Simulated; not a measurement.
## Field-gradient calculation of LiFeP

The run: field-gradient calculation of LiFeP (6 atoms in the cell). Method and program: DFT PBE, scalar-relativistic, plane waves, PAW, no spin polarisation.

The structure derives from a Materials Project entry. Figures and captions count atoms from 1; the log counts them from 0 in places.

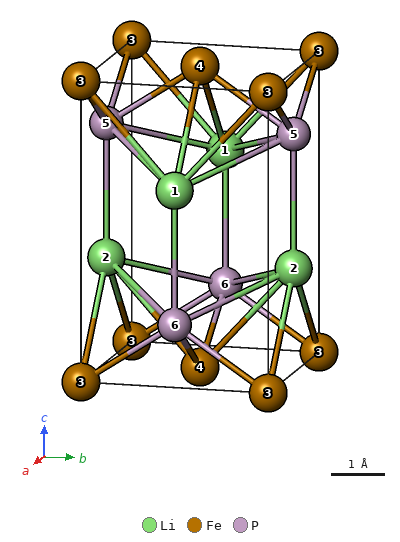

Figure 1. The structure as given in the input (ball-and-stick view of the cell of the calculation, seen slightly off an axis; atoms are numbered from 1 in the order of the input).

Key numbers

| quantity | value |
| --- | --- |
| outcome | converged |
| space group (tolerance 0.01 Å) | P4/nmm (129) |
| electrons treated | 48 |
| free energy | −10885.7347 eV |
| Fermi energy | 9.778 eV |
| gap on the k-point mesh | none (metallic) |
| pressure | 0.00 GPa |
| field gradient V_zz (10²¹ V/m²) | Li −0.14, Li −0.14, Fe 0.76, Fe 0.76, P −1.31, P −1.31 |
| largest force (length of the vector) | 0.002 eV/Å |
| hardware | 2 threads of AMD EPYC (Zen 5), 176 GiB of memory available, shared host |
| wall time | 4.3 s (CPU time 8.2 s) |
| peak memory | 0.59 GiB |

Remarks

The run has no spin polarisation, so a magnetic state may lie lower.

Input file
```yaml
crystal:
  lattice:
    - [3.6882347645, 0.0, 0.0]
    - [0.0, 3.6882347645, 0.0]
    - [0.0, 0.0, 5.8648915383]
  atoms:
    - { symbol: Li, position: [0.0, 0.5, 0.6538178776] }
    - { symbol: Li, position: [0.5, 0.0, 0.3461821224] }
    - { symbol: Fe, position: [0.0, 0.0, 0.0] }
    - { symbol: Fe, position: [0.5, 0.5, 0.0] }
    - { symbol: P, position: [0.5, 0.0, 0.7923279587] }
    - { symbol: P, position: [0.0, 0.5, 0.2076720413] }
basis:
  ecutwfc: 420
  ecutrho_ratio: 4
kpoints:
  mp_grid: { grid: [12, 12, 8] }
hamiltonian:
  xc: pbe
scf:
  occupations: { method: gaussian, width: 0.05 }
output:
  forces: true
  stress: true
  eigenvalues: true
  efg:
    contact_densities: true
    quadrupole_moments_barn: { Li: -0.0401, Fe: 0.16 }
```

Command:
```bash
dft run input.yaml --threads 2 --pin off --max-ram 5120MiB --backend cpu --events-out ev --progress --plain --runs-dir out
```

Log
```
Engine: dft, x86_64-unknown-linux-gnu
Pseudopotentials: kind: paw
Pseudopotential: Li, paw, valence charge 3, recommended cutoff 420 eV (normal), Li.paw
Pseudopotential: Fe, paw, valence charge 16, recommended cutoff 420 eV (normal), Fe.paw
Pseudopotential: P, paw, valence charge 5, recommended cutoff 420 eV (normal), P.paw
Functional definition: PBE
  parameter kappa = 0.804
  parameter beta = 0.06672455060314922
  exchange = pbe_x(kappa = kappa, mu = beta*pi^2/3)
  correlation = pbe_c(beta = beta)
Crystal: 6 atoms, lattice volume = 79.781 Å³
Basis set: ecut = 420 eV, 1555 PW (Γ), exchange–correlation on 50×50×80 points (8 copies of the dense FFT grid, shifted against one another)
Bands: 30, of which v1, the nominal top of the filled ones, is band 24 counted from 1 (23 counted from 0)
Symmetry: 16 space group operations
Space group: P4/nmm (ITA 129), of the structure as read, at distance tolerance 4.3e-5 Å
k-points: 140 of 1152
Non-local potential: Li, projectors of the file, l = 0: 3, l = 1: 2, l = 2: 1
Non-local potential: Fe, projectors of the file, l = 0: 3, l = 1: 2, l = 2: 3, l = 3: 1
Non-local potential: P, projectors of the file, l = 0: 2, l = 1: 2, l = 2: 2
PAW form: soft (Blöchl's): semilocal exchange-correlation on the pseudo side does not see the compensation charge
PAW one-centre angular grid: Li, 110 points (default); XC on 64 Gauss nodes
PAW one-centre angular grid: Fe, 590 points (default); XC on 64 Gauss nodes
PAW one-centre angular grid: P, 110 points (default); XC on 64 Gauss nodes
Initial density: superposition of atomic densities (neutral atoms: chi_scale 0, normalization atom), corrected by the library's trained network
Initial wavefunctions: pseudopotential atomic-orbital guess
Functional: x = pbe(κ = 0.804, μ = 0.2195149727645171), c = pbe(β = 0.06672455060314922)
SCF iter   1: F=—  HF=-10885.736420 eV  |F-HF|=—  |Δ(HF+E_count)|=         —  Δρ=3.18e-3  dr2=9.24e-3  ethr=1.77e-3  ⟨swp⟩=6.7  Hψ=18897  notcnv=0
preconditioner: auto → Kerker (q_TF=auto, 2.507 Å⁻¹)  [metal: Δε(μ)=0.002 eV  Ē_g=6.300 eV  σ=0.050 eV  W_gap=0.03  n_scr=20 (ndim 8)  ℏωp=22.0 eV  f_vac=0.001  D(μ)=2.64/eV (n_scr^D=20)]
SCF iter   2: F=—  HF=-10885.735150 eV  |F-HF|=—  |Δ(HF+E_count)|=   1.27e-3  Δρ=1.52e-3  dr2=3.08e-3  ethr=1.92e-5  ⟨swp⟩=2.0  Hψ=7274  notcnv=0  defer=27
SCF iter   3: F=—  HF=-10885.734747 eV  |F-HF|=—  |Δ(HF+E_count)|=   4.02e-4  Δρ=4.13e-4  dr2=2.83e-4  ethr=6.42e-6  ⟨swp⟩=2.0  Hψ=4667  notcnv=0  defer=27
SCF iter   4: F=—  HF=-10885.734719 eV  |F-HF|=—  |Δ(HF+E_count)|=   2.87e-5  Δρ=1.53e-4  dr2=5.70e-5  ethr=5.89e-7  ⟨swp⟩=2.2  Hψ=5404  notcnv=0  defer=27
SCF iter   5: F=—  HF=-10885.734716 eV  |F-HF|=—  |Δ(HF+E_count)|=   2.95e-6  Δρ=6.04e-5  dr2=3.67e-6  ethr=1.19e-7  ⟨swp⟩=2.0  Hψ=5452  notcnv=0  defer=27
SCF iter   6: F=—  HF=-10885.734716 eV  |F-HF|=—  |Δ(HF+E_count)|=   4.03e-7  Δρ=3.55e-5  dr2=1.67e-6  ethr=7.64e-9  ⟨swp⟩=2.3  Hψ=5852  notcnv=0  defer=27
SCF iter   7: F=—  HF=-10885.734716 eV  |F-HF|=—  |Δ(HF+E_count)|=   8.43e-8  Δρ=1.19e-5  dr2=1.00e-7  ethr=3.48e-9  ⟨swp⟩=2.0  Hψ=5316  notcnv=0  defer=27
SCF iter   8: F=-10885.734716 eV  HF=-10885.734716 eV  |F-HF|=5.91e-10  |Δ(HF+E_count)|=   4.81e-9  Δρ=2.56e-6  dr2=7.62e-9  ethr=2.08e-10  ⟨swp⟩=8.2  Hψ=16752  notcnv=0
SCF 1 converged in 8 iterations: F = -10885.734716 eV  dr2 = 7.62e-9
  greatest PAW one-centre occupation: 1.000 electrons in one spin orbital (limit 2), on the Fe atom at site 3 (counted from 0), in its partial waves of l = 0
```

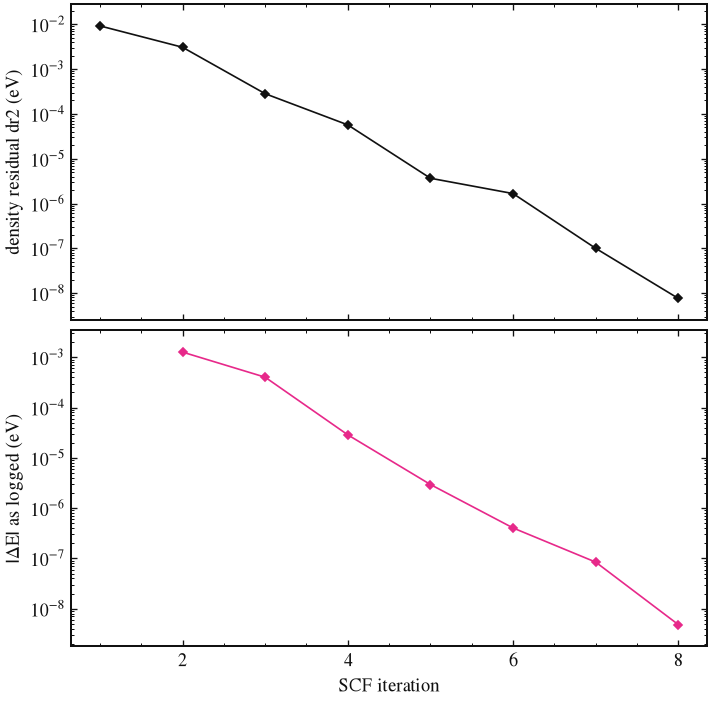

Figure 2. Convergence of the self-consistent field: density residual dr2 and size of the energy change against the SCF iteration. The residual falls at every step.

```
SCF converged after 8 iterations
Free energy (F): -10885.734716 eV
Harris-Foulkes:  -10885.734716 eV  (|F-HF|=5.91e-10)
Internal energy: -10885.731177 eV  (E = F + TS)
E sigma→0 (E₀):  -10885.732947 eV
Entropy (-TS):   -0.003539 eV (-0.590 meV/atom)
Fermi energy:    9.777856 eV
--- Per-component energies (eV) ---
  E_band       = -796.763543
  E_kinetic    = 905.785374
  E_local      = -8274.442305  (includes V_loc(G=0)·N_el)
  E_nonlocal   = 429.272259
  E_hartree    = 3619.201353
  E_xc         = -386.594589
  E_vxc        = -461.386900  (∫ρ·V_xc dr)
  E_paw        = -3910.536417  (= ΣΔE_a)
  E_vpaw       = -634.397256  (= ΣTr[D̂ρ^β])
  E_aug_tail   = 0.001626  (compensation charges beyond the density's cutoff)
  E_ewald      = -3268.418478
  E_smearing   = -0.003539  (= −TS)
  E_closure    = -0.000000  (closes the sum)
  Σ components = -10885.734716   (vs F -10885.734716, Δ=0.00e0)
--- Forces (eV/Å), atoms counted from 1 ---
  atom   1  Li     0.00000000     0.00000000     0.00005573
  atom   2  Li    -0.00000000     0.00000000    -0.00005573
  atom   3  Fe    -0.00000000     0.00000000     0.00000000
  atom   4  Fe     0.00000000     0.00000000    -0.00000000
  atom   5  P     -0.00000000     0.00000000     0.00159630
  atom   6  P      0.00000000     0.00000000    -0.00159630
  max |Σ_I F_I| component: 0.00e0 eV/Å
--- Stress (GPa, compression-positive) ---
        0.002606       0.000000       0.000000
        0.000000       0.002606      -0.000000
        0.000000      -0.000000       0.005346
  P = ⅓ Tr σ = 0.0035 GPa (0.035 kbar)
--- PAW observables at the nuclei: V_zz in 10²¹ V/m², potentials from the cell's mean, atoms counted from 1 ---
  atom   1  Li V_zz =    -0.135144   η = 0.0000   by run symmetry: allowed   C_q = +0.1310 MHz
            electrostatic potential = -171.141657 V   contact ρ = 94.477690 e/Å³
  atom   2  Li V_zz =    -0.135144   η = 0.0000   by run symmetry: allowed   C_q = +0.1310 MHz
            electrostatic potential = -171.141657 V   contact ρ = 94.477690 e/Å³
  atom   3  Fe V_zz =    +0.759409   η = 0.0000   by run symmetry: allowed   C_q = +2.9380 MHz
            electrostatic potential = -3204.635997 V   contact ρ = 100574.496315 e/Å³
  atom   4  Fe V_zz =    +0.759409   η = 0.0000   by run symmetry: allowed   C_q = +2.9380 MHz
            electrostatic potential = -3204.635997 V   contact ρ = 100574.496315 e/Å³
  atom   5  P  V_zz =    -1.310781   η = 0.0000   by run symmetry: allowed
            electrostatic potential = -1495.753364 V   contact ρ = 16018.655498 e/Å³
  atom   6  P  V_zz =    -1.310781   η = 0.0000   by run symmetry: allowed
            electrostatic potential = -1495.753364 V   contact ρ = 16018.655498 e/Å³
--- Band table (eV; the first three rows and the last of 140) ---
  k-point 0: bands = ["-76.7592", "-76.7243", "-43.0042", "-43.0042", "-42.8491", "-42.8491", "-42.7210", "-42.6833", "-36.1988", "-36.1900", "-2.6302", "-0.7156", "4.2123", "5.1583", "5.9816", "5.9816", "6.9945", "6.9945", "6.9966", "9.0293", "9.0765", "9.8949", "9.9706", "9.9706", "10.8136", "11.9413", "13.2451", "13.2451", "13.8070", "14.9596"]
  k-point 1: bands = ["-76.7592", "-76.7243", "-43.0042", "-43.0042", "-42.8491", "-42.8491", "-42.7210", "-42.6833", "-36.1988", "-36.1900", "-2.6131", "-0.7598", "4.2731", "5.1775", "5.9647", "5.9647", "6.9968", "7.0203", "7.0203", "9.0394", "9.1029", "9.8945", "9.9867", "9.9867", "10.8136", "11.6351", "13.0958", "13.0958", "14.0456", "14.8772"]
  k-point 2: bands = ["-76.7592", "-76.7243", "-43.0042", "-43.0042", "-42.8491", "-42.8491", "-42.7210", "-42.6833", "-36.1987", "-36.1901", "-2.5691", "-0.8666", "4.4103", "5.2382", "5.9267", "5.9267", "6.9972", "7.0799", "7.0799", "9.0642", "9.1928", "9.8936", "10.0291", "10.0291", "10.8136", "11.0089", "12.7895", "12.7895", "14.4836", "14.6978"]
  k-point 139: bands = ["-76.7418", "-76.7418", "-43.0261", "-43.0261", "-42.8334", "-42.8334", "-42.7015", "-42.7015", "-36.1930", "-36.1930", "-0.4291", "-0.4291", "4.0968", "4.0968", "5.9544", "5.9544", "7.0922", "7.0922", "7.8217", "7.8217", "8.0573", "8.0573", "8.8596", "8.8596", "9.5481", "9.5481", "11.2057", "11.2057", "15.2562", "15.2562"]
```

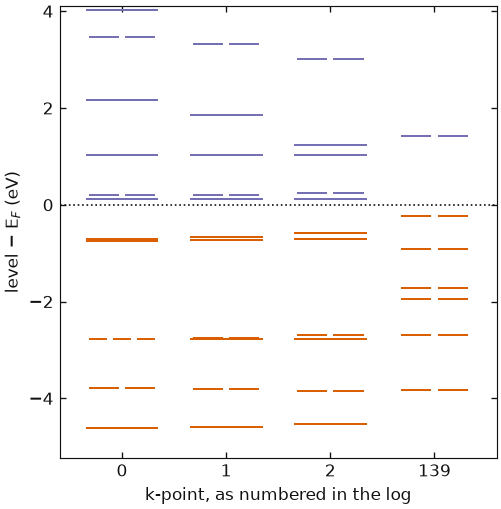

Figure 3. Kohn–Sham levels near the Fermi level (dotted) at the few k-points that the log prints; levels within 0.02 eV of each other stand side by side. The system is metallic on the full mesh.
